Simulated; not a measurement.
# CH₃NSe: one molecule under many settings

Aim: run CH₃NSe under a spread of inputs, and see what each costs and gives.

Program: an electronic-structure code, Gaussian basis. Level of theory: the settings change from run to run. These are calculated values, not measurements.

### 1 The geometry

The geometry comes from an earlier relaxation with PBE0-D4 in a triple-zeta def2 set; it is a stationary point.

6 atoms, charge 0, spin multiplicity 1.

Atoms are counted from 1 here; the program's logs count them from 0.

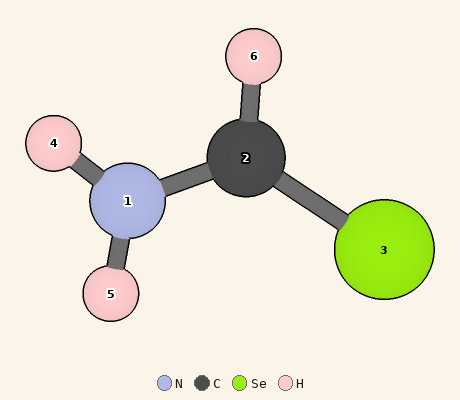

The structure; nitrogen light blue, carbon dark grey, selenium green, hydrogen pink; atoms are numbered from 1 in the order of the file.

Geometry (Å):

```xyz
6

N    -0.20226   -0.41643    0.58241
C     0.02471    0.35501   -0.47491
Se    1.61659    0.71458   -1.18437
H    -1.13211   -0.57690    0.93086
H     0.57572   -0.85436    1.05031
H    -0.88266    0.77809   -0.90430
```

### 2 revPBE0/aug-cc-pVTZ

Set apart from the defaults: charge -1, multiplicity 2, atoms shaken by 0.15 Å, D4 dispersion, high accuracy.

The input, in.yaml:

```yaml
crystal:
  periodic: [false, false, false]
  atoms:
    - {symbol: N, position_ang: [-0.387161, -0.594095, 0.704686]}
    - {symbol: C, position_ang: [-0.173485, 0.382491, -0.510279]}
    - {symbol: Se, position_ang: [1.373207, 0.622360, -1.118717]}
    - {symbol: H, position_ang: [-1.165269, -0.580894, 0.874104]}
    - {symbol: H, position_ang: [0.495420, -0.852823, 0.818879]}
    - {symbol: H, position_ang: [-0.621244, 0.707869, -0.829655]}
basis:
  gaussian: {orbitals: aug-cc-pVTZ}
total_charge: -1
magnetization: {spin_polarized: true, initial_magnetization: 1}
hamiltonian: {xc: {name: revPBE0}, dispersion: d4}
accuracy: high
output: {forces: true}
```

Started as:

```
dft run in.yaml --threads 2 --pin off --events-out ev --progress --plain --max-ram 4352MiB
```

Standard output, cut to the lines that bear on the results:

```text
Functional definition: revPBE0
  name "revPBE0"
  cite "Zhang & Yang, Phys. Rev. Lett. 80, 890 (1998) doi:10.1103/PhysRevLett.80.890"
  cite "Adamo & Barone, J. Chem. Phys. 110, 6158 (1999) doi:10.1063/1.478522"
  cite "Perdew, Burke & Ernzerhof, Phys. Rev. Lett. 77, 3865 (1996) doi:10.1103/PhysRevLett.77.3865"
[...]
3121 factors; integrals over basis functions are off by at most 4.2e-9 eV
[...]
mean field -67908.90695011 eV, -2495.6063001062 hartree, gradient 4.2e-8 eV, S^2 0.757205; 9 other end points of the search recorded, 0 dependent functions left out
[...]
reference -67908.90695362 eV, -2495.6063002351 hartree; 26, 25 occupied and 194, 195 virtual orbitals, 3121 factors
Total energy: -67909.19495572 eV, -2495.6168841170 hartree
Atom 0 at    -0.387161    -0.594095     0.704686 Å, force    14.910410     4.935184    -9.704892 eV/Å
Atom 1 at    -0.173485     0.382491    -0.510279 Å, force    44.503960   -36.552842    37.204234 eV/Å
Atom 2 at     1.373207     0.622360    -1.118717 Å, force     5.845698     0.648936    -2.002061 eV/Å
Atom 3 at    -1.165269    -0.580894     0.874104 Å, force   -18.545425    -0.985658     5.668362 eV/Å
Atom 4 at     0.495420    -0.852823     0.818879 Å, force     3.451130    -2.236708     1.955570 eV/Å
Atom 5 at    -0.621244     0.707869    -0.829655 Å, force   -50.165772    34.191089   -33.121213 eV/Å
Dipole moment:    -0.418865    -0.071414     0.205817 e Å
```

Wall time 87 s (2 threads of Arm Neoverse V1, shared host); peak memory 1.5 GiB.

Largest force 69.157 eV/Å, ⟨S²⟩ 0.757.

### 3 PBE0-DH/6-31G

The input, in.yaml:

```yaml
crystal:
  periodic: [false, false, false]
  atoms:
    - {symbol: N, position_ang: [-0.202264, -0.416433, 0.582412]}
    - {symbol: C, position_ang: [0.024708, 0.355014, -0.474915]}
    - {symbol: Se, position_ang: [1.616590, 0.714583, -1.184375]}
    - {symbol: H, position_ang: [-1.132106, -0.576897, 0.930863]}
    - {symbol: H, position_ang: [0.575718, -0.854360, 1.050313]}
    - {symbol: H, position_ang: [-0.882656, 0.778094, -0.904299]}
basis:
  gaussian: {orbitals: 6-31G}
hamiltonian: {xc: {name: PBE0-DH}}
```

Launched as before.

Standard output, cut to the lines that bear on the results:

```text
Functional definition: PBE0-DH
  name "PBE0-DH"
  cite "Brémond & Adamo, J. Chem. Phys. 135, 024106 (2011) doi:10.1063/1.3604569"
  cite "Perdew, Burke & Ernzerhof, Phys. Rev. Lett. 77, 3865 (1996) doi:10.1103/PhysRevLett.77.3865"
[...]
605 factors; integrals over basis functions are off by at most 4.7e-4 eV
[...]
mean field -67898.81534857 eV, -2495.2354405898 hartree, gradient 4.0e-6 eV, S^2 0.000000; 0 other end points of the search recorded, 0 dependent functions left out
11 core orbitals not correlated: weight in the atoms' cores, before any rotation towards them, 1.000 or more for the frozen orbitals, at most 0.000 for the correlated occupied ones
reference -67898.81536078 eV, -2495.2354410387 hartree; 14, 14 occupied and 28, 28 virtual orbitals, 605 factors
second order -13.26400520 eV of doubles, -0.00000000 eV of singles
Total energy: -67900.47336143 eV, -2495.2963714388 hartree
```

It took 1.1 s on 2 threads of Arm Neoverse V1, shared host.

### 4 revPBE/def2-TZVPD

Options: coordinates scaled by 0.92, finite nuclei.

The input, in.yaml:

```yaml
crystal:
  periodic: [false, false, false]
  atoms:
    - {symbol: N, position_ang: [-0.186083, -0.383119, 0.535819]}
    - {symbol: C, position_ang: [0.022731, 0.326613, -0.436922]}
    - {symbol: Se, position_ang: [1.487263, 0.657416, -1.089625]}
    - {symbol: H, position_ang: [-1.041537, -0.530746, 0.856394]}
    - {symbol: H, position_ang: [0.529660, -0.786012, 0.966288]}
    - {symbol: H, position_ang: [-0.812044, 0.715846, -0.831955]}
basis:
  gaussian: {orbitals: def2-TZVPD, nuclear_model: gaussian}
hamiltonian: {xc: {name: revPBE}}
output: {forces: true}
```

Same command.

Standard output, cut to the lines that bear on the results:

```text
Functional definition: revPBE
  name "revPBE"
  cite "Zhang & Yang, Phys. Rev. Lett. 80, 890 (1998) doi:10.1103/PhysRevLett.80.890"
  cite "Perdew, Burke & Ernzerhof, Phys. Rev. Lett. 77, 3865 (1996) doi:10.1103/PhysRevLett.77.3865"
[...]
929 factors; their error is unknown
[...]
mean field -67918.34571242 eV, -2495.9531682233 hartree, gradient 8.4e-6 eV, S^2 0.000000; 0 other end points of the search recorded, 0 dependent functions left out
[...]
reference -67918.34578362 eV, -2495.9531708398 hartree; 25, 25 occupied and 133, 133 virtual orbitals, 929 factors
Total energy: -67918.34578362 eV, -2495.9531708398 hartree
Atom 0 at    -0.186083    -0.383119     0.535819 Å, force    -1.012381    -2.239420     3.121646 eV/Å
Atom 1 at     0.022731     0.326613    -0.436922 Å, force    -1.342072     2.153085    -2.662795 eV/Å
Atom 2 at     1.487263     0.657416    -1.089625 Å, force     6.772541     1.730430    -3.284812 eV/Å
Atom 3 at    -1.041537    -0.530746     0.856394 Å, force    -4.854435    -0.951991     1.971044 eV/Å
Atom 4 at     0.529660    -0.786012     0.966288 Å, force     3.937655    -2.396867     2.607779 eV/Å
Atom 5 at    -0.812044     0.715846    -0.831955 Å, force    -3.501308     1.704762    -1.752862 eV/Å
Dipole moment:    -0.677417    -0.337929     0.547358 e Å
```

Run time: 2.5 s. Hardware: 2 threads of Arm Neoverse V1, shared host.

Largest force 7.723 eV/Å, dipole 4.49 D.

### 5 B97M-V/def2-SVP

Set apart from the defaults: finite nuclei, high accuracy, the search for lower states set to full.

The input, in.yaml:

```yaml
crystal:
  periodic: [false, false, false]
  atoms:
    - {symbol: N, position_ang: [-0.202264, -0.416433, 0.582412]}
    - {symbol: C, position_ang: [0.024708, 0.355014, -0.474915]}
    - {symbol: Se, position_ang: [1.616590, 0.714583, -1.184375]}
    - {symbol: H, position_ang: [-1.132106, -0.576897, 0.930863]}
    - {symbol: H, position_ang: [0.575718, -0.854360, 1.050313]}
    - {symbol: H, position_ang: [-0.882656, 0.778094, -0.904299]}
basis:
  gaussian: {orbitals: def2-SVP, nuclear_model: gaussian}
hamiltonian: {xc: {name: B97M-V}}
accuracy: high
scf: {lower_state_search: full}
```

Launched as before.

Standard output, cut to the lines that bear on the results:

```text
Functional definition: B97M-V
  name "B97M-V"
  cite "Mardirossian & Head-Gordon, J. Chem. Phys. 142, 074111 (2015) doi:10.1063/1.4907719"
  cite "Becke, J. Chem. Phys. 107, 8554 (1997) doi:10.1063/1.475007"
  cite "Vydrov & Van Voorhis, J. Chem. Phys. 133, 244103 (2010) doi:10.1063/1.3521275"
  # Of w^i u^j: cxij and so on, Table III.
[...]
  gx(w, u) = cx00 + cx01*u + cx02*u^2 + (cx10 + cx11*u)*w
  gss(w, u) = css00 + css02*u^2 + css10*w + (css32*w^3 + css42*w^4)*u^2
  gos(w, u) = cos00 + cos01*u + cos03*u^3 + cos10*w + cos32*w^3*u^2
[...]
      + integral(e_c_pw_mod_opposite_spin*gos(b97_w_opposite, b97_u_opposite)) + vv10(b, c)
1574 factors; integrals over basis functions are off by at most 4.7e-9 eV
[...]
mean field -67902.84428320 eV, -2495.3835012067 hartree, gradient 9.0e-8 eV, S^2 0.000000; 0 other end points of the search recorded, 0 dependent functions left out
reference -67902.84428720 eV, -2495.3835013535 hartree; 25, 25 occupied and 50, 50 virtual orbitals, 1574 factors
Total energy: -67902.84428720 eV, -2495.3835013535 hartree
```

It took 21 s on 2 threads of Arm Neoverse V1, shared host.

### 6 RPA/6-31G*

Set apart from the defaults: multiplicity 3, restricted open-shell orbitals.

Changes to in.yaml since step 5:

```diff
@@ -10,5 +10,5 @@
 basis:
-  gaussian: {orbitals: def2-SVP, nuclear_model: gaussian}
-hamiltonian: {xc: {name: B97M-V}}
-accuracy: high
-scf: {lower_state_search: full}
+  gaussian: {orbitals: "6-31G*"}
+magnetization: {spin_polarized: false, initial_magnetization: 2}
+hamiltonian: {xc: {name: HF}}
+correlation: {method: rpa}
```

Launched as before.

Standard output, cut to the lines that bear on the results:

```text
Functional definition: HF
  name "HF"
  cite "Fock, Z. Phys. 61, 126 (1930) doi:10.1007/BF01340294"
  parent pbe
[...]
707 factors; integrals over basis functions are off by at most 6.8e-4 eV
[...]
mean field -67851.67889218 eV, -2493.5032077680 hartree, gradient 1.8e-6 eV, S^2 2.000000; 5 other end points of the search recorded, 0 dependent functions left out
[...]
11 core orbitals not correlated: weight in the atoms' cores, before any rotation towards them, 1.000 or more for the frozen orbitals, at most 0.000 for the correlated occupied ones
reference -67851.67889218 eV, -2493.5032077680 hartree; 15, 13 occupied and 45, 47 virtual orbitals, 707 factors
Total energy: -67867.30813691 eV, -2494.0775719178 hartree
```

Run time: 4 s. Hardware: 2 threads of Arm Neoverse V1, shared host.

### 7 HSE06/pcseg-2

Options: atoms shaken by 0.15 Å, D4 dispersion, the search for lower states set to light.

The input, in.yaml:

```yaml
crystal:
  periodic: [false, false, false]
  atoms:
    - {symbol: N, position_ang: [-0.037999, -0.332260, 0.443332]}
    - {symbol: C, position_ang: [-0.009941, 0.220678, -0.589726]}
    - {symbol: Se, position_ang: [1.709982, 0.819362, -1.319100]}
    - {symbol: H, position_ang: [-1.195675, -0.627055, 0.782349]}
    - {symbol: H, position_ang: [0.704197, -0.923224, 0.696682]}
    - {symbol: H, position_ang: [-0.827842, 0.734872, -0.753458]}
basis:
  gaussian: {orbitals: pcseg-2}
hamiltonian: {xc: {name: HSE06}, dispersion: d4}
scf: {lower_state_search: light}
output: {forces: true}
```

The command is unchanged.

Standard output, cut to the lines that bear on the results:

```text
Functional definition: HSE06
  name "HSE06"
  cite "Heyd, Scuseria & Ernzerhof, J. Chem. Phys. 118, 8207 (2003) doi:10.1063/1.1564060"
  cite "Krukau, Vydrov, Izmaylov & Scuseria, J. Chem. Phys. 125, 224106 (2006) doi:10.1063/1.2404663"
  cite "Heyd & Scuseria, J. Chem. Phys. 120, 7274 (2004) doi:10.1063/1.1668634"
  cite "Ernzerhof & Perdew, J. Chem. Phys. 109, 3313 (1998) doi:10.1063/1.476928"
  cite "Perdew, Burke & Ernzerhof, Phys. Rev. Lett. 77, 3865 (1996) doi:10.1103/PhysRevLett.77.3865"
  parent pbe
[...]
  # The whole range is PBE's own exchange, as in plane waves. The composition of these papers is wPBEh.
[...]
869 factors; their error is unknown
57 factors; integrals over basis functions are off by at most 1.1e-6 eV
[...]
mean field -67914.11335065 eV, -2495.7976317969 hartree, gradient 1.2e-5 eV, S^2 0.000000; 0 other end points of the search recorded, 0 dependent functions left out
[...]
reference -67914.11338838 eV, -2495.7976331835 hartree; 25, 25 occupied and 120, 120 virtual orbitals, 869 factors
Total energy: -67914.18876945 eV, -2495.8004033866 hartree
Atom 0 at    -0.037999    -0.332260     0.443332 Å, force    -6.295890    -7.182897     9.918364 eV/Å
Atom 1 at    -0.009941     0.220678    -0.589726 Å, force     7.094294     5.993395    -8.625349 eV/Å
Atom 2 at     1.709982     0.819362    -1.319100 Å, force    -2.331664    -1.122595     0.415908 eV/Å
Atom 3 at    -1.195675    -0.627055     0.782349 Å, force     4.631215     0.743458    -0.541475 eV/Å
Atom 4 at     0.704197    -0.923224     0.696682 Å, force     1.095039    -0.884822     1.052363 eV/Å
Atom 5 at    -0.827842     0.734872    -0.753458 Å, force    -4.192994     2.453461    -2.219812 eV/Å
Dipole moment:    -0.884982    -0.522360     0.704496 e Å
```

It took 2.8 s on 2 threads of Arm Neoverse V1, shared host.

Largest force 13.770 eV/Å, dipole 5.98 D.

### 8 wB97X/STO-3G

The input, in.yaml:

```yaml
crystal:
  periodic: [false, false, false]
  atoms:
    - {symbol: N, position_ang: [-0.202264, -0.416433, 0.582412]}
    - {symbol: C, position_ang: [0.024708, 0.355014, -0.474915]}
    - {symbol: Se, position_ang: [1.616590, 0.714583, -1.184375]}
    - {symbol: H, position_ang: [-1.132106, -0.576897, 0.930863]}
    - {symbol: H, position_ang: [0.575718, -0.854360, 1.050313]}
    - {symbol: H, position_ang: [-0.882656, 0.778094, -0.904299]}
basis:
  gaussian: {orbitals: STO-3G}
hamiltonian: {xc: {name: wB97X}}
```

Launched as before.

Standard output, cut to the lines that bear on the results:

```text
Functional definition: wB97X
  name "wB97X"
  cite "Chai & Head-Gordon, J. Chem. Phys. 128, 084106 (2008) doi:10.1063/1.2834918"
  cite "Becke, J. Chem. Phys. 107, 8554 (1997) doi:10.1063/1.475007"
[...]
  # The coefficients of nought are those of the uniform gas.
[...]
      + exact_x_lr(omega)
[...]
      + integral(e_c_pw_opposite_spin*poly(b97_u_opposite, 1, cos1, cos2, cos3, cos4))
360 factors; integrals over basis functions are off by at most 3.9e-5 eV
113 factors; integrals over basis functions are off by at most 1.2e-6 eV
[...]
mean field -67167.19540377 eV, -2468.3489035284 hartree, gradient 1.6e-5 eV, S^2 0.000000; 0 other end points of the search recorded, 0 dependent functions left out
reference -67167.19538886 eV, -2468.3489029805 hartree; 25, 25 occupied and 6, 6 virtual orbitals, 360 factors
Total energy: -67167.19538886 eV, -2468.3489029805 hartree
```

Run time: 1.1 s. Hardware: 2 threads of Arm Neoverse V1, shared host.

### 9 B97/def2-TZVPD

Set apart from the defaults: density fitting with cc-pVTZ-jkfit.

Changes to in.yaml since step 8:

```diff
@@ -10,3 +10,3 @@
 basis:
-  gaussian: {orbitals: STO-3G}
-hamiltonian: {xc: {name: wB97X}}
+  gaussian: {orbitals: def2-TZVPD, fitting: {mean_field: cc-pVTZ-jkfit}}
+hamiltonian: {xc: {name: B97}}
```

The command is unchanged.

Standard output, cut to the lines that bear on the results:

```text
Functional definition: B97
  name "B97"
  cite "Becke, J. Chem. Phys. 107, 8554 (1997) doi:10.1063/1.475007"
[...]
      + integral(e_c_pw_opposite_spin*poly(b97_u_opposite, cos0, cos1, cos2))
455 factors; integrals over basis functions are off by at most 4.7e-1 eV
[...]
mean field -67922.36833399 eV, -2496.1009968393 hartree, gradient 6.2e-5 eV, S^2 0.000000; 0 other end points of the search recorded, 0 dependent functions left out
reference -67922.36836877 eV, -2496.1009981175 hartree; 25, 25 occupied and 133, 133 virtual orbitals, 455 factors
Total energy: -67922.36836877 eV, -2496.1009981175 hartree
```

It took 4.4 s on 2 threads of Arm Neoverse V1, shared host.

### 10 revPBE/aug-cc-pVDZ

This run has atoms shaken by 0.03 Å, D4 dispersion, the search for lower states set to off.

The input, in.yaml:

```yaml
crystal:
  periodic: [false, false, false]
  atoms:
    - {symbol: N, position_ang: [-0.227741, -0.404413, 0.598935]}
    - {symbol: C, position_ang: [0.019084, 0.377989, -0.462150]}
    - {symbol: Se, position_ang: [1.676000, 0.702310, -1.183760]}
    - {symbol: H, position_ang: [-1.119229, -0.580618, 0.949025]}
    - {symbol: H, position_ang: [0.602423, -0.870223, 1.051205]}
    - {symbol: H, position_ang: [-0.905833, 0.775768, -0.871961]}
basis:
  gaussian: {orbitals: aug-cc-pVDZ}
hamiltonian: {xc: {name: revPBE}, dispersion: d4}
scf: {lower_state_search: off}
output: {forces: true}
```

The command is unchanged.

Standard output, cut to the lines that bear on the results:

```text
Functional definition: revPBE
  name "revPBE"
  cite "Zhang & Yang, Phys. Rev. Lett. 80, 890 (1998) doi:10.1103/PhysRevLett.80.890"
  cite "Perdew, Burke & Ernzerhof, Phys. Rev. Lett. 77, 3865 (1996) doi:10.1103/PhysRevLett.77.3865"
[...]
1097 factors; their error is unknown
[...]
mean field -67918.90688229 eV, -2495.9737908355 hartree, gradient 5.7e-6 eV, S^2 0.000000; 0 other end points of the search recorded, 0 dependent functions left out
[...]
reference -67918.90695837 eV, -2495.9737936316 hartree; 25, 25 occupied and 84, 84 virtual orbitals, 1097 factors
Total energy: -67919.22786969 eV, -2495.9855869050 hartree
Atom 0 at    -0.227741    -0.404413     0.598935 Å, force     3.458601    -0.477365     0.118048 eV/Å
Atom 1 at     0.019084     0.377989    -0.462150 Å, force     0.821862    -0.039523    -0.316315 eV/Å
Atom 2 at     1.676000     0.702310    -1.183760 Å, force    -0.777513    -0.091033     0.316932 eV/Å
Atom 3 at    -1.119229    -0.580618     0.949025 Å, force    -2.081716    -0.348109     0.745718 eV/Å
Atom 4 at     0.602423    -0.870223     1.051205 Å, force    -1.075016     0.505549    -0.423236 eV/Å
Atom 5 at    -0.905833     0.775768    -0.871961 Å, force    -0.346218     0.450481    -0.441148 eV/Å
Dipole moment:    -0.677163    -0.351572     0.555178 e Å
Checks for a lower state left out: stability, starts, cluster_reference, orbital_swaps, neighbouring_geometries, increment
```

Wall time 1.2 s (2 threads of Arm Neoverse V1, shared host).

Largest force 3.493 eV/Å, dipole 4.53 D.

### 11 All runs side by side

| level | charge | multiplicity | geometry | functions | energy (eV) | time |
| --- | --- | --- | --- | --- | --- | --- |
| revPBE0/aug-cc-pVTZ | -1 | 2 | shaken | 220 | -67909.195 | 87 s |
| PBE0-DH/6-31G | 0 | 1 | relaxed | 53 | -67900.473 | 1.1 s |
| revPBE/def2-TZVPD | 0 | 1 | scaled | 158 | -67918.346 | 2.5 s |
| B97M-V/def2-SVP | 0 | 1 | relaxed | 75 | -67902.844 | 21 s |
| RPA/6-31G* | 0 | 3 | relaxed | 71 | -67867.308 | 4 s |
| HSE06/pcseg-2 | 0 | 1 | shaken | 145 | -67914.189 | 2.8 s |
| wB97X/STO-3G | 0 | 1 | relaxed | 31 | -67167.195 | 1.1 s |
| B97/def2-TZVPD | 0 | 1 | relaxed | 158 | -67922.368 | 4.4 s |
| revPBE/aug-cc-pVDZ | 0 | 1 | shaken | 109 | -67919.228 | 1.2 s |

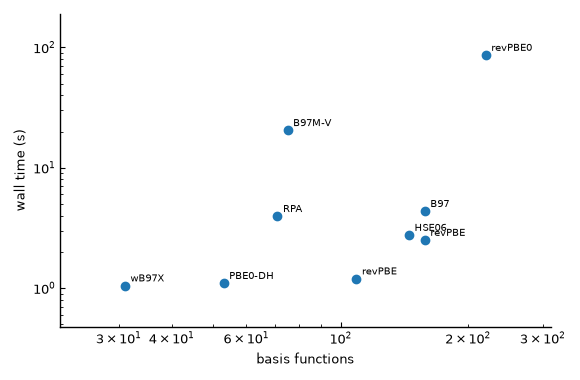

Wall time against the number of basis functions (shared host).

### 12 Outcome

| quantity | value |
| --- | --- |
| runs | 9 |
| quickest | wB97X/STO-3G, 1.1 s |
| slowest | revPBE0/aug-cc-pVTZ, 87 s |
| spread of total energies, same state and geometry | 755.2 eV |

In words: revPBE0/aug-cc-pVTZ took 82 times as long as wB97X/STO-3G. The jobs differ in tasks and options as well as level. Total energies at one charge and spin differ by 755 eV between levels, so only differences within one level mean anything.
